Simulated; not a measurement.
**SiO2: properties of a relaxed candidate**

This session takes a relaxed cell of SiO2 and sets out to compute bands, density of states and charges, tighten the relaxation and test it by its phonons.

Program: an electronic-structure code. Level of theory: DFT PBE+D3(BJ), scalar-relativistic, plane waves, PAW. These are calculated values, not measurements.

**1. The system as given**

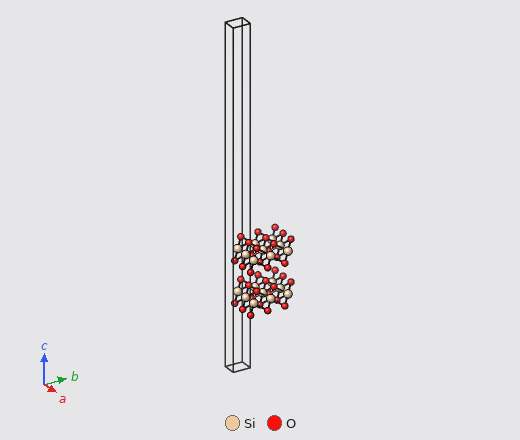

The starting structure, seen slightly off an axis (silicon light orange, oxygen red). 3×3×1 cells are drawn.

Structure file:

```cif
data_structure
_symmetry_space_group_name_H-M 'P-3m1'
_symmetry_Int_Tables_number 164
_cell_length_a 2.6876
_cell_length_b 2.6876
_cell_length_c 37.2232
_cell_angle_alpha 90.000
_cell_angle_beta 90.000
_cell_angle_gamma 120.000
_cell_volume 232.85
loop_
_atom_site_label
_atom_site_type_symbol
_atom_site_symmetry_multiplicity
_atom_site_Wyckoff_symbol
_atom_site_fract_x
_atom_site_fract_y
_atom_site_fract_z
_atom_site_occupancy
Si1 Si 2 c 0.00000 0.00000 0.93781 1
O1 O 2 d 0.66667 0.33333 0.96241 1
O2 O 2 d 0.33333 0.66667 0.91315 1
```

It is the end of an earlier relaxation with the same method, from a generated guess; it is a trial structure. At a tolerance of 0.02 Å it has layer group p-3m1 (No. 72); it has 1.04 Å²/atom, an uncorrected energy of -2.51 eV/atom over the elements.

It is a sheet, periodic along a and b, with vacuum along c; volumes and pressures of the box carry no meaning, and space groups named for it are those of the box.

**2. Static run: bands, density of states and charges**

The input, input.yaml:

```yaml
crystal:
  lattice:
    - [2.6867761159, -0.0668593839, 0.0]
    - [-1.2854901939, 2.3602438508, 0.0]
    - [0.0, 0.0, 37.22315716]
  atoms:
    - { symbol: Si, position: [0.5000211658, 0.4999788342, 0.219887856] }
    - { symbol: Si, position: [0.4999788342, 0.5000211658, 0.344277078] }
    - { symbol: O, position: [0.1666888109, 0.8333111891, 0.2444942017] }
    - { symbol: O, position: [0.8333538595, 0.1666461405, 0.1952367491] }
    - { symbol: O, position: [0.1666461405, 0.8333538595, 0.3689281848] }
    - { symbol: O, position: [0.8333111891, 0.1666888109, 0.3196707322] }
  periodic: [true, true, false]
basis:
  ecutwfc: 420
kpoints:
  mp_grid: { grid: [12, 12, 1] }
  band_path:
    path:
      - [0.0, 0.0, 0.0]
      - [0.5, -9.9e-07, 0.0]
      - [0.33333333, 0.33333234, 0.0]
      - [0.0, 0.0, 0.0]
    npoints: 14
hamiltonian:
  xc: pbe
  dispersion: d3bj
scf:
  occupations: { method: gaussian, width: 0.02 }
  n_extra_bands: 15
output:
  forces: true
  stress: true
  eigenvalues: true
  populations: true
  dos: { projected: true, de: 0.02, nscf_kmesh: { grid: [18, 18, 1] } }
  bader: true
  write_density: true
  write_potential: true
  elf: true
  volumetric_format: npy
```

The run is started by

```sh
$ dft run input.yaml --threads 1 --pin off --max-ram 2560MiB --backend cpu --events-out ev --progress --plain --runs-dir out
```

What it wrote:

```text
Warning: RAYON_NUM_THREADS=1 ignored (pool sized by the plan → 1); use --threads N
scf.n_extra_bands = 15 over 16 filled bands (N_el = 32.0): the run solves 31 bands
Engine: dft, x86_64-unknown-linux-gnu
Pseudopotentials: kind: paw
Pseudopotential: Si, paw, valence charge 4, recommended cutoff 420 eV (normal), Si.paw
Pseudopotential: O, paw, valence charge 6, recommended cutoff 420 eV (normal), O.paw
Functional definition: PBE
  parameter kappa = 0.804
  parameter beta = 0.06672455060314922
  exchange = pbe_x(kappa = kappa, mu = beta*pi^2/3)
  correlation = pbe_c(beta = beta)
Crystal: 6 atoms, lattice volume = 232.849 Å³
Basis set: ecut = 420 eV, 4631 PW (Γ), exchange–correlation on 36×36×500 points (8 copies of the dense FFT grid, shifted against one another)
Bands: 31, of which v1, the nominal top of the filled ones, is band 16 counted from 1 (15 counted from 0)
Symmetry: 4 space group operations
Space group: C2/m (ITA 12), of the structure as read, at distance tolerance 6.2e-5 Å
k-points: 43 of 144
Non-local potential: Si, projectors of the file, l = 0: 2, l = 1: 2, l = 2: 2
Non-local potential: O, projectors of the file, l = 0: 2, l = 1: 2, l = 2: 1
PAW form: soft (Blöchl's): semilocal exchange-correlation on the pseudo side does not see the compensation charge
PAW one-centre angular grid: Si, 110 points (default); XC on 64 Gauss nodes
PAW one-centre angular grid: O, 110 points (default); XC on 64 Gauss nodes
Initial density: superposition of atomic densities (neutral atoms: chi_scale 0, normalization atom), corrected by the library's trained network
Initial wavefunctions: pseudopotential atomic-orbital guess
Functional: x = pbe(κ = 0.804, μ = 0.2195149727645171), c = pbe(β = 0.06672455060314922)
SCF iter   1: F=—  HF=-3547.196320 eV  |F-HF|=—  |Δ(HF+E_count)|=         —  Δρ=1.52e-3  dr2=9.15e-3  ethr=1.77e-3  ⟨swp⟩=14.5  Hψ=13390  notcnv=0  defer=145
preconditioner: auto → Resta (q_TF=auto, 1.960 Å⁻¹)  ε∞=1.5  [insulator: Δε(μ)=6.461 eV  Ē_g=19.424 eV  σ=0.020 eV  W_gap=1.00  n_scr=22 (ndim 8)  ℏωp=13.8 eV  f_vac=0.745  D(μ)=0.00/eV (n_scr^D=0)  ε∞_Penn≈1.5  vacuum switching on, ρ_ref=2.7e-2 e/Å³]
SCF iter   2: F=—  HF=-3547.196887 eV  |F-HF|=—  |Δ(HF+E_count)|=   5.67e-4  Δρ=1.05e-3  dr2=2.07e-3  ethr=2.86e-5  ⟨swp⟩=4.3  Hψ=3821  notcnv=0  defer=393
SCF iter   3: F=—  HF=-3547.196934 eV  |F-HF|=—  |Δ(HF+E_count)|=   4.67e-5  Δρ=4.72e-4  dr2=4.27e-4  ethr=6.48e-6  ⟨swp⟩=3.8  Hψ=2462  notcnv=0  defer=393
SCF iter   4: F=—  HF=-3547.197121 eV  |F-HF|=—  |Δ(HF+E_count)|=   1.88e-4  Δρ=2.02e-4  dr2=7.66e-5  ethr=1.33e-6  ⟨swp⟩=3.6  Hψ=1933  notcnv=0  defer=393
SCF iter   5: F=—  HF=-3547.197246 eV  |F-HF|=—  |Δ(HF+E_count)|=   1.25e-4  Δρ=5.17e-5  dr2=4.91e-6  ethr=2.39e-7  ⟨swp⟩=4.3  Hψ=2695  notcnv=0  defer=393
SCF iter   6: F=—  HF=-3547.197258 eV  |F-HF|=—  |Δ(HF+E_count)|=   1.21e-5  Δρ=1.07e-5  dr2=1.49e-7  ethr=1.53e-8  ⟨swp⟩=3.8  Hψ=2595  notcnv=0  defer=393
SCF iter   7: F=-3547.197258 eV  HF=-3547.197258 eV  |F-HF|=2.65e-8  |Δ(HF+E_count)|=   3.15e-7  Δρ=4.01e-6  dr2=3.31e-8  ethr=3.13e-10  ⟨swp⟩=32.5  Hψ=19057  notcnv=0
SCF 1 converged in 7 iterations: F = -3547.197258 eV  dr2 = 3.31e-8
NSCF: frozen V_eff on 43 k-points
NSCF: frozen V_eff on 91 k-points
WARN: The output density's exchange-correlation potential varies sharply where the density is thin. Do not read a vacuum level from v_tot or v_xc, or from such a field of the output density. On a cell that repeats whose density bears no net charge and no dipole along the vacuum's axis use v_es (v_loc + v_h of the components); under efield.dipole_correction with no amplitude use v_es + v_field, which holds any external_charges[].barrier, or the levels of the report's work_function block, which leave it out; under a non-zero efield.amplitude the vacuum is tilted and has no level; on a cell that repeats and bears such a dipole with no correction it is tilted too, and efield.dipole_correction with no amplitude gives each side of its ramp a level where efield: is served; in a cell that repeats whose density bears a net charge (total_charge, or a fill off its count) it is curved and has none; of a slab under crystal.periodic whose density bears no net charge use v_es, which has a level on each side, short of where the two are joined; of another it falls or rises all the way out and has none; of a slab beside external_charges read slab_vacuum_level instead, which it has where they leave it neutral. The grid or the basis barely resolves most such structure, and the values can differ between equally converged runs; as a rule a tighter scf.convergence.dr2_threshold does not remove it. Where the density itself ripples (under the LDA too) a higher basis.ecutwfc lessens it. The files hold the spikes' plane waves up to the density's cutoff. Files: v_tot_of_output_density and the like, and their columns of v_z.tsv (output.write_potential); v_xc_of_output_density and the like, and their columns of v_comp_z.tsv (output.write_potential_components). Measured: with its Gaussian average of σ = 0.25 Å subtracted twice, the exchange-correlation potential is over 0.1 eV at 41 of the grid points where the equally averaged density (valence and model cores) is under 1e-3 e/Å³, and 0.337 eV at the most among them, at an averaged density of 4.9e-7 e/Å³. The input density's (outcome.potential() and, of a run that writes arrays, v_tot and v_xc) is over 0.1 eV, so measured, at 38 points of its own thin density, 0.152 eV at the most. See output.write_potential in the manual, Limitations
SCF converged after 7 iterations
Free energy (F): -3547.197258 eV
Harris-Foulkes:  -3547.197258 eV  (|F-HF|=2.65e-8)
Internal energy: -3547.197258 eV  (E = F + TS)
E sigma→0 (E₀):  -3547.197258 eV
Fermi energy:    -5.604355 eV
--- Per-component energies (eV) ---
  E_band       = -509.742811
  E_kinetic    = 809.433140
  E_local      = -97063.041678  (includes V_loc(G=0)·N_el)
  E_nonlocal   = 235.897562
  E_hartree    = 48068.750117
  E_xc         = -411.854624
  E_vxc        = -479.214613  (∫ρ·V_xc dr)
  E_paw        = -1659.753521  (= ΣΔE_a)
  E_vpaw       = -150.321110  (= ΣTr[D̂ρ^β])
  E_aug_tail   = 0.010135  (compensation charges beyond the density's cutoff)
  E_ewald      = 46474.295400
  E_disp       = -0.933789  (pairwise vdW)
  E_smearing   = -0.000000  (= −TS)
  E_closure    = 0.000000  (closes the sum)
  Σ components = -3547.197258   (vs F -3547.197258, Δ=0.00e0)
--- Forces (eV/Å), atoms counted from 1 ---
  atom   1  Si     0.00001305    -0.00000797    -0.00011093
  atom   2  Si    -0.00001305     0.00000797     0.00011093
  atom   3  O     -0.00007501     0.00004583    -0.00018892
  atom   4  O      0.00005411    -0.00003306     0.00020719
  atom   5  O     -0.00005411     0.00003306    -0.00020719
  atom   6  O      0.00007501    -0.00004583     0.00018892
  max |Σ_I F_I| component: 0.00e0 eV/Å
--- 2D stress c σ (N/m, compression-positive) ---
       -0.008180       0.000483       0.000000
        0.000483      -0.007684       0.000000
        0.000000       0.000000       0.000000
  P = ½ c Tr σ = -0.0079 N/m
--- Band table (eV; the first three rows and the last of 43) ---
  k-point 0: bands = ["-30.0529", "-30.0210", "-26.3251", "-26.2462", "-13.7694", "-13.2993", "-10.9158", "-10.9157", "-10.9059", "-10.9058", "-9.8707", "-9.8483", "-9.8482", "-9.8388", "-9.8387", "-9.2295", "-2.3775", "-1.9367 (-1.9367°)", "-0.4805 (-0.4808°)", "-0.4404 (-0.4406°)", "-0.1305 (-0.1453°)", "-0.1245 (-0.1409°)", "0.5858", "0.5950", "1.8809", "1.8923", "3.6851", "3.7158", "4.5249", "4.5775", "4.5775"]
  k-point 1: bands = ["-29.9312", "-29.8995", "-26.2743", "-26.1981", "-13.7057", "-13.2667", "-11.6400", "-11.5724", "-11.0965", "-11.0841", "-10.2633", "-10.2111", "-9.8336", "-9.8205", "-9.5477", "-9.0277", "-1.9281", "-1.5311 (-1.5311°)", "-0.1902 (-0.1914°)", "-0.1046 (-0.1063°)", "0.1130 (0.0960°?)", "0.1240 (0.1060°?)", "0.7754", "0.7818", "2.0559", "2.0636", "3.7712", "3.8088", "3.8480", "4.3587", "4.8079"]
  k-point 2: bands = ["-29.5751", "-29.5446", "-26.1410", "-26.0727", "-13.6140", "-13.3336", "-12.9782", "-12.8299", "-11.5053", "-11.4888", "-11.1298", "-10.9745", "-9.8632", "-9.8429", "-9.2670", "-8.8499", "-0.9494 (-0.9493°)", "-0.6688 (-0.6688°)", "0.3539 (0.3524°)", "0.4525 (0.4494°)", "0.8391", "0.9027", "1.3369", "1.3520", "2.5511", "2.5568", "3.1610", "3.7693", "4.2292", "4.5607", "5.1428"]
  k-point 42: bands = ["-27.2215", "-27.2060", "-26.1539", "-26.1449", "-16.9912", "-16.9559", "-15.1610", "-15.0441", "-12.6885", "-12.6651", "-10.7819", "-10.5202", "-10.2919", "-10.2545", "-9.8091", "-9.8067", "-0.8697", "-0.8191", "1.4248", "1.5709", "3.7663", "3.9360", "5.7393 (5.7393°)", "5.8091 (5.8091°)", "6.0382 (6.0381°)", "6.4319 (6.4312°)", "6.5053 (6.5049°)", "6.6451 (6.6425°)", "6.7133 (6.7079°)", "6.9866", "7.0793"]
  ° read free of the cell's end (the report's vacuum.weakly_bound_levels)
  °? not known for the slab's own: over its row's bound_up_to_ev there, or no deeper under its free states than its continued_xc_part_ev in size
--- Löwdin populations: 6 sites ---
  site symbol       q [e]
     0     Si      2.3709
     1     Si      2.3709
     2      O      6.6999
     3      O      6.7009
     4      O      6.7009
     5      O      6.6999
  spilling = 0.014269 (of n_electrons = 32.000000)
--- Bader charges: 6 sites ---
  site symbol  charge [e]  shift [e]
     0     Si      3.2383     0.0117
     1     Si      3.2383     0.0117
     2      O     -1.6194     0.0059
     3      O     -1.6189     0.0059
     4      O     -1.6189     0.0059
     5      O     -1.6194     0.0059
  estimated error of the sums over rays = 5.5e-4 e
```

Run time: 69 s. Hardware: 1 thread of AMD EPYC 9R45 (Zen 5), shared host; peak memory 0.74 GiB.

Site by site:

| atom | Löwdin electrons | Bader charge (e) | Bader volume (Å³) |
| --- | --- | --- | --- |
| Si1 | 2.37 | +3.24 | 2.7 |
| Si2 | 2.37 | +3.24 | 2.7 |
| O3 | 6.70 | -1.62 | 13.1 |
| O4 | 6.70 | -1.62 | 14.0 |
| O5 | 6.70 | -1.62 | 14.0 |
| O6 | 6.70 | -1.62 | 13.1 |

The Löwdin counts miss 0.46 of the 32 electrons, which the atomic orbitals do not span, so they are no charges.

bands.tsv at the labelled points (eV, zero at the valence-band top; the bands nearest the gap):

```
point  band 13  band 14  band 15  band 16  band 17  band 18  band 19  band 20
    Γ    -1.03    -1.02    -1.02    -0.41     6.44     6.88     8.34     8.38
    M    -1.47    -1.43    -0.99    -0.99     7.95     8.00    10.25    10.39
    K    -0.89    -0.89    -0.71    -0.71    10.48    10.57    13.27    13.77
    Γ    -1.03    -1.02    -1.02    -0.41     6.44     6.88     8.34     8.38
```

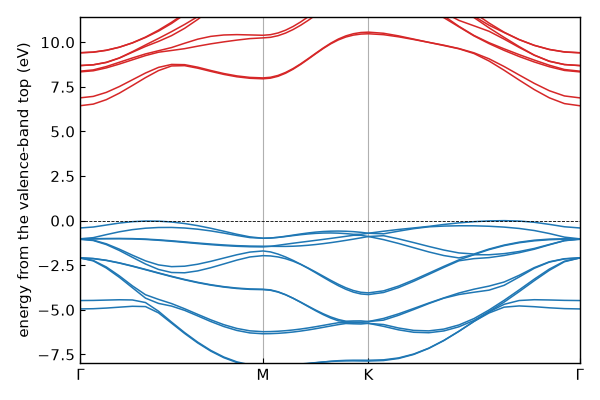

Bands along the path; filled bands blue, empty bands red. Deeper bands lie below the window drawn.

States per cell in windows of 1 eV, from dos.tsv and pdos.tsv (zero at the valence-band top):

| from | to | total | Si 3s | Si 3p | O 2s | O 2p |
| --- | --- | --- | --- | --- | --- | --- |
| -6 | -5 | 2.77 | 0.11 | 0.44 | 0.25 | 1.93 |
| -5 | -4 | 2.70 | 0.07 | 0.30 | 0.26 | 2.03 |
| -4 | -3 | 2.49 | 0.02 | 0.35 | 0.05 | 2.02 |
| -3 | -2 | 3.38 | 0.02 | 0.21 | 0.08 | 3.00 |
| -2 | -1 | 4.43 | 0.01 | 0.08 | 0.04 | 4.22 |
| -1 | 0 | 4.08 | 0.01 | 0.02 | 0.04 | 3.95 |
| 0 | 1 | 0.08 | 0.00 | 0.00 | 0.00 | 0.07 |
| 1 | 2 | 0.00 | 0.00 | 0.00 | 0.00 | 0.00 |
| 2 | 3 | 0.00 | 0.00 | 0.00 | 0.00 | 0.00 |
| 3 | 4 | 0.00 | 0.00 | 0.00 | 0.00 | 0.00 |
| 4 | 5 | 0.00 | 0.00 | 0.00 | 0.00 | 0.00 |
| 5 | 6 | 0.00 | 0.00 | 0.00 | 0.00 | 0.00 |
| 6 | 7 | 0.07 | 0.03 | 0.00 | 0.02 | 0.01 |
| 7 | 8 | 0.34 | 0.14 | 0.02 | 0.08 | 0.06 |
| 8 | 9 | 2.25 | 0.88 | 0.18 | 0.19 | 0.44 |
| 9 | 10 | 3.03 | 0.76 | 0.54 | 0.19 | 0.45 |
| 10 | 11 | 3.27 | 0.25 | 1.08 | 0.28 | 0.30 |

A further 12 or so states lie below the table's range.

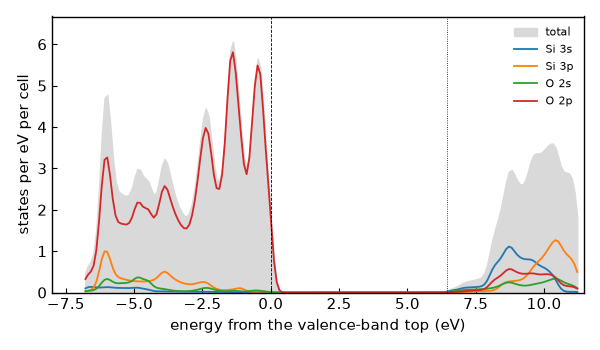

Total and projected density of states, smoothed over about 0.40 eV. The dotted line marks the lowest empty level found on the path.

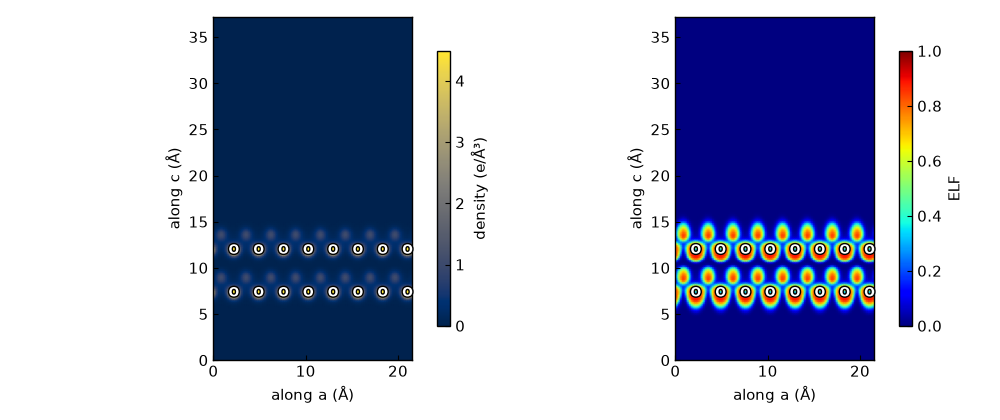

Density (left) and ELF (right) in a lattice plane of the grid's cell (edges 2.69 and 37.22 Å, at 0.167 of the third edge), which holds O. Only atoms in the plane are labelled; the density scale stops at 4.49 e/Å³. Both are smooth fields of the valence electrons: close to the nuclei they are not physical.

Maxima of ELF outside the ion cores: 0.89 beside O, off the lines to its neighbours, 0.7 Å from O; 0.86 on the O–Si line, 0.7 Å from O.

**3. Changed: dr2_threshold 1.0e-06, preconditioner none**

Changes to input.yaml since step 2:

```diff
@@ -17,9 +17,2 @@
   mp_grid: { grid: [12, 12, 1] }
-  band_path:
-    path:
-      - [0.0, 0.0, 0.0]
-      - [0.5, -9.9e-07, 0.0]
-      - [0.33333333, 0.33333234, 0.0]
-      - [0.0, 0.0, 0.0]
-    npoints: 14
 hamiltonian:
@@ -29,13 +22,7 @@
   occupations: { method: gaussian, width: 0.02 }
-  n_extra_bands: 15
+  convergence: { dr2_threshold: 1.0e-06 }
+  mixing: { preconditioner: none }
 output:
   forces: true
+  eigenvalues: true
   stress: true
-  eigenvalues: true
-  populations: true
-  dos: { projected: true, de: 0.02, nscf_kmesh: { grid: [18, 18, 1] } }
-  bader: true
-  write_density: true
-  write_potential: true
-  elf: true
-  volumetric_format: npy
```

The run is started by

```sh
$ dft run input.yaml --threads 1 --pin off --max-ram 2560MiB --backend cpu --events-out ev --progress --plain --runs-dir out
```

What it wrote (excerpt; [...] marks lines left out):

```text
Warning: scf.convergence.dr2_threshold = 1e-6 eV is looser than this run's default, which is 1e-7 eV or tighter. The error in the forces grows as the threshold's square root, so leave the key out unless less accurate forces are enough
Warning: output.stress: scf.convergence.dr2_threshold = 1e-6 eV is looser than the 6e-10 eV advised for a printed stress (1e-10 eV for each atom of the cell: 6). What an SCF threshold leaves in a stress goes as its square root, and in the free energy as the threshold itself, and one [...]
Warning: RAYON_NUM_THREADS=1 ignored (pool sized by the plan → 1); use --threads N
[...]
Pseudopotentials: kind: paw
Pseudopotential: Si, paw, valence charge 4, recommended cutoff 420 eV (normal), Si.paw
Pseudopotential: O, paw, valence charge 6, recommended cutoff 420 eV (normal), O.paw
Functional definition: PBE
[...]
Crystal: 6 atoms, lattice volume = 232.849 Å³
Basis set: ecut = 420 eV, 4631 PW (Γ), exchange–correlation on 36×36×500 points (8 copies of the dense FFT grid, shifted against one another)
Bands: 22, of which v1, the nominal top of the filled ones, is band 16 counted from 1 (15 counted from 0)
[...]
SCF iter   7: F=-3547.197258 eV  HF=-3547.197258 eV  |F-HF|=9.57e-10  |Δ(HF+E_count)|=   9.52e-7  Δρ=2.76e-6  dr2=1.99e-8  ethr=4.72e-10  ⟨swp⟩=11.5  Hψ=5682  notcnv=0
[...]
SCF converged after 7 iterations
an eigenvalue changed by more than its tolerance at an iteration that met the thresholds in force, so the SCF went on 1 time: the last check found none over its tolerance
Free energy (F): -3547.197258 eV
[...]
E sigma→0 (E₀):  -3547.197258 eV
Fermi energy:    -5.604470 eV
[...]
--- Forces (eV/Å), atoms counted from 1 ---
  atom   1  Si     0.00001335    -0.00000816    -0.00022873
  atom   2  Si    -0.00001335     0.00000816     0.00022873
  atom   3  O     -0.00007624     0.00004658    -0.00021143
  atom   4  O      0.00005336    -0.00003260     0.00034806
  atom   5  O     -0.00005336     0.00003260    -0.00034806
  atom   6  O      0.00007624    -0.00004658     0.00021143
[...]
--- 2D stress c σ (N/m, compression-positive) ---
       -0.008495       0.000483       0.000000
        0.000483      -0.008000       0.000000
        0.000000       0.000000       0.000000
  P = ½ c Tr σ = -0.0082 N/m
--- Band table (eV; the first three rows and the last of 43) ---
[... band rows left out ...]
[...]
  ° read free of the cell's end (the report's vacuum.weakly_bound_levels)
```

Wall time 8.7 s (1 thread of AMD EPYC 9R45 (Zen 5), shared host); peak memory 0.53 GiB.

| run | ending | energy change | gap (eV) | force (eV/Å) | cycles | time |
| --- | --- | --- | --- | --- | --- | --- |
| step 2 | converged | 0 | 6.45 | 0.00 | 7 | 69 s |
| variant | converged | 0.0 meV/atom | 6.45 | 0.00 | 7 | 8.7 s |

Energy and cycle count are those of the reference, so the change (convergence setting and mixing) left the result and the number of cycles as they were.

(Continued in part 2 of 2.)
